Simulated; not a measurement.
# Atoms in TiZn

TiZn, cubic, space group Pm3̄m (No. 221), with a = 3.100 Å. The picture shows the structure after relaxing cell and atoms with PBEsol.

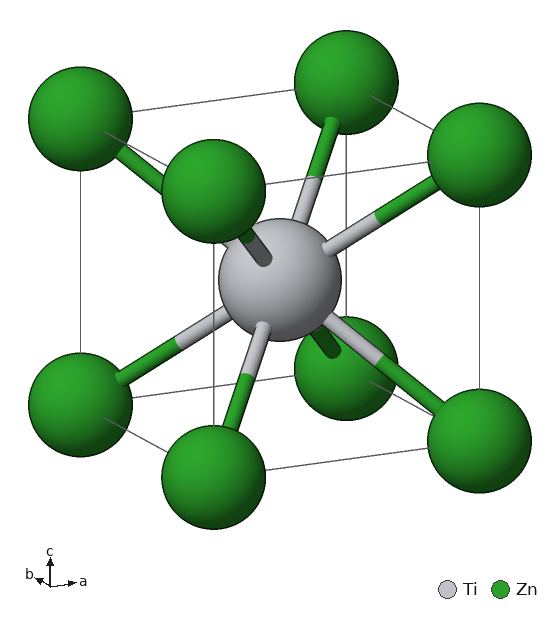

Thin lines mark the conventional cell.

Around each Ti lie eight Zn and six Ti, eight at 2.68 Å and six at 3.10 Å. Around each Zn lie eight Ti, at the corners of a regular cube, 2.68 Å away.

With 1 formula unit in a cell of 29.8 Å³ the density is 6.31 g/cm³. Whether TiZn takes this structure at room conditions isn't tested here.

Cost of the run (cell relaxation, PBEsol, TiZn, 2 atoms, k-mesh 12×12×12, cutoff 420 eV): 2.3 s of wall time on 4 threads of Arm Neoverse V2, shared host.
